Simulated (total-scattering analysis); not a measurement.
# Thermal motion in the corundum-type solid solution (Al₀.₅₆,Fe₀.₄₄)₂O₃

720 atoms of the corundum-type solid solution (Al₀.₅₆,Fe₀.₄₄)₂O₃ were heated step by step at zero pressure. The method: classical molecular dynamics, Morse and Coulomb pair potential with partial charges (Pedone, Malavasi, Menziani, Cormack and Segre, J. Phys. Chem. B 110, 11780 (2006)). On the left stands the X-ray G(r) at three temperatures, each an average over 5.2 ps, on the right the mean square displacement along one direction. The run at 3350 K is left out, neither a sound crystal nor a full liquid.

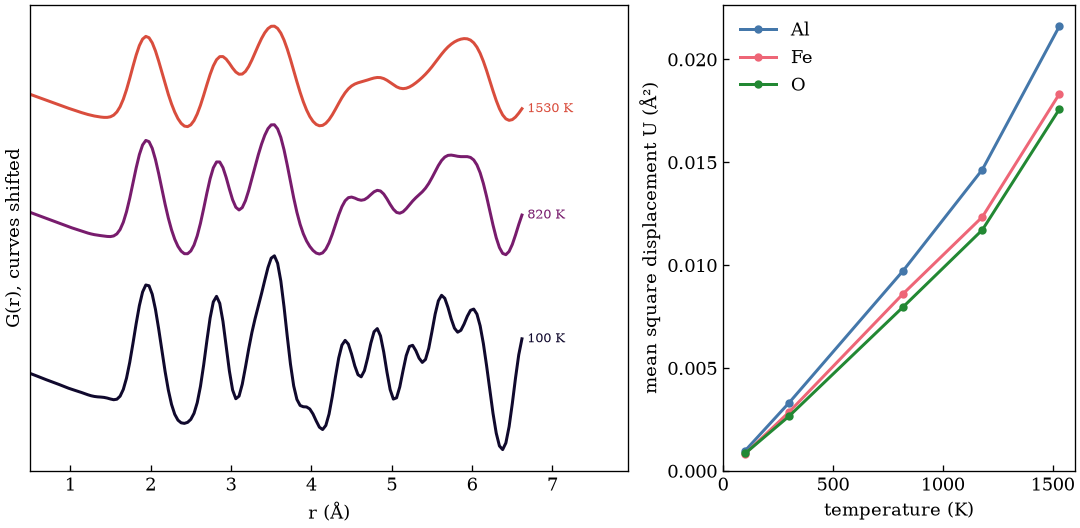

The peaks of G(r) are the distances between atoms; small ripples between them can come from the limited range of Q. Heating makes them wider and lower, since every atom swings further: U of O grows from 0.0027 Å² at 300 K to 0.018 Å² at 1530 K. Over that range T rises 5.1-fold and U between 6.4-fold (Fe) and 6.6-fold (O), more than in proportion, since the vibrations aren't quite harmonic. The motion is classical, so U goes to zero with the temperature; real atoms keep their zero-point motion. None of the runs shown melted in its few picoseconds. A small perfect crystal without a surface can be heated well beyond its melting point before it melts.

Unless a measurement is named, the values are calculated.

Run time: 4.2 min on 1 thread of Arm Neoverse V1, shared host (LAMMPS, dynamics of 58056 steps in all, Al9Fe7O24, 720 atoms).
